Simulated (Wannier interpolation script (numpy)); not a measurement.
# The intrinsic anomalous Hall effect of Co₃Sn₂S₂

Co₃Sn₂S₂ (space group R3̄m, No. 166), a = 5.357 Å and c = 13.127 Å. The ferromagnetic state has a spin moment of 1.00 μB a primitive cell. Bands with spin–orbit coupling from PBE in Quantum ESPRESSO were turned into Wannier functions on 3 × 3 × 3 k-points and interpolated to 72 × 72 × 72 for the sum, with Fermi occupations at 300 K. Moments lie along the c axis. The conductivity is counted along the magnetisation, which points against the majority spins.

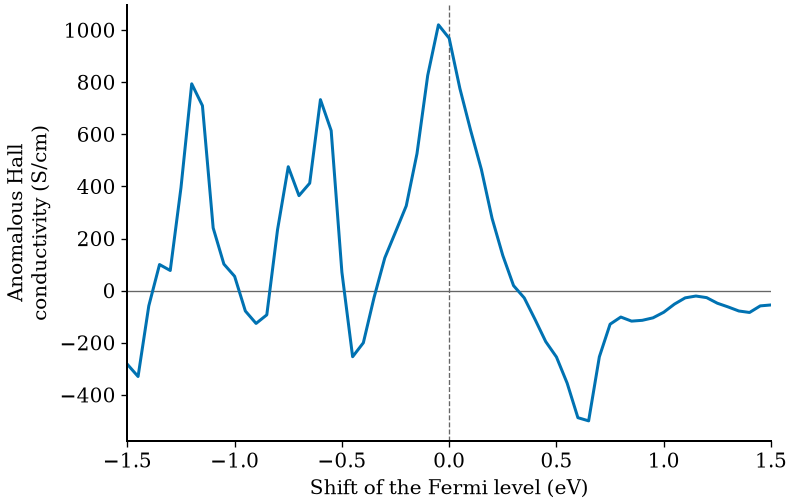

At the Fermi level the anomalous Hall conductivity is 969 S/cm. A shift by up to 0.1 eV either way takes it anywhere between 615 and 1020 S/cm. The unnamed code, with its own potentials, gives 1010 S/cm for the same cell. Small kinks in the curve can come from the finite mesh. A size of about 1130 S/cm is measured on single crystals at low temperature (E. Liu and co-workers, Nature Physics 14, 1125, 2018). Moving along the axis means filling or emptying the same bands, so it only hints at what an alloy would do. This is the intrinsic part alone; skew scattering and side jump are left out.

The value at the Fermi level (S/cm) on finer and finer k meshes:

```
        mesh  at 0 K  at 300 K
21 × 21 × 21    1100       973
48 × 48 × 48    1023       969
72 × 72 × 72    1050       969
```

Unless a measurement is named, the values are calculated.

Wall times in the study that this comes from, which may hold more runs than are used here (PBE, spin-orbit, Co3Sn2S2, 7 atoms, cutoff 979.6 eV), on shared hosts:

| program | run | k-mesh | hardware | wall time |
| --- | --- | --- | --- | --- |
| Quantum ESPRESSO's pw.x | SCF | 4×4×4 | 16 MPI ranks of Arm Neoverse N1 | 3 min |
| Quantum ESPRESSO's pw.x | states at fixed density | 3×3×3 | 16 MPI ranks of Arm Neoverse N1 | 6.8 min |
| Wannier interpolation script | sums over meshes up to 72×72×72 | 3×3×3 | 16 threads of Arm Neoverse N1 | 5.6 min |

Each time is that of one step. Some steps read the files of earlier runs, which need not all be listed here.
